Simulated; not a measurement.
# How the valence spectrum of TlF changes with photon energy

TlF (space group I4/mmm, No. 139), a = 3.804 Å and c = 6.120 Å. Calculated with the LDA functional (a plane-wave cutoff of 420 eV and 10 × 10 × 10 k-points); the density of states was taken on 14 × 14 × 14 k-points. Each shell's density of states is weighted with its atomic cross section and broadened (Gaussian of 0.2 eV, Lorentzian of 0.1 eV growing by 0.08 eV per eV of depth).

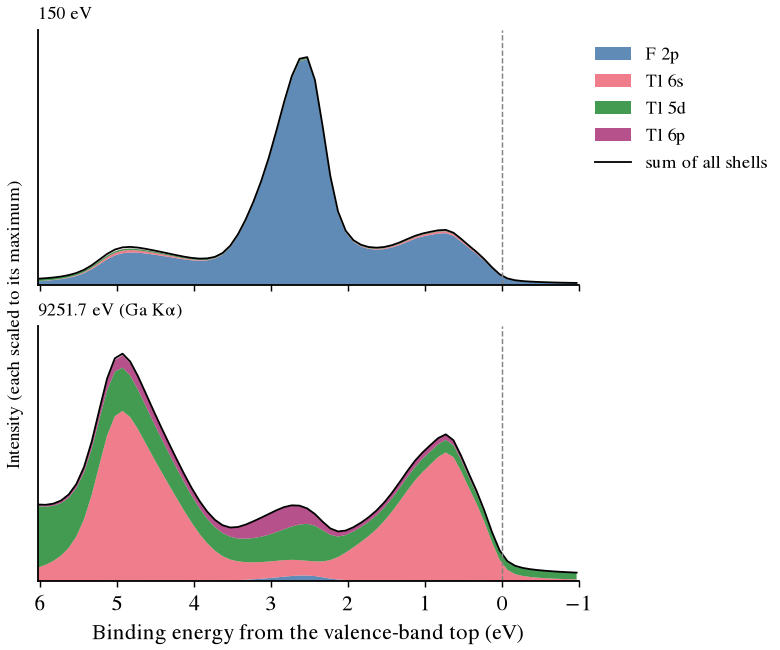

At 150 eV the plotted intensity is nearly all F 2p (95 %). At 9251.7 eV the plotted intensity is mostly Tl 6s (62 %) with Tl 5d (28 %). The share of Tl 6s grows the most on going to the higher photon energy. Between 150 and 9251.7 eV the cross section per electron falls by a factor of 1.3 × 10⁶ for F 2p and of 510 for Tl 6s. Another strong line lies outside the plot: Tl 5d at 9.3 eV. Measured levels of such inner shells lie deeper. Spin–orbit coupling, left out here, splits the Tl 5d line. With the lifetime broadening chosen here, its tail reaches into the plot and counts in the shares.

Kohn–Sham levels stand in for ionisation energies here, which is an approximation. Spin–orbit coupling is left out. It splits the 6p states of Tl by over 1 eV, so the real states there look different. The Tl 5d level splits in two as well.

The run (SCF, fields at the nuclei and DOS, LDA, TlF, 2 atoms, k-mesh 10×10×10, cutoff 420 eV, dense mesh 14×14×14) took 4.1 s on 8 threads of Arm Neoverse N1, shared host.
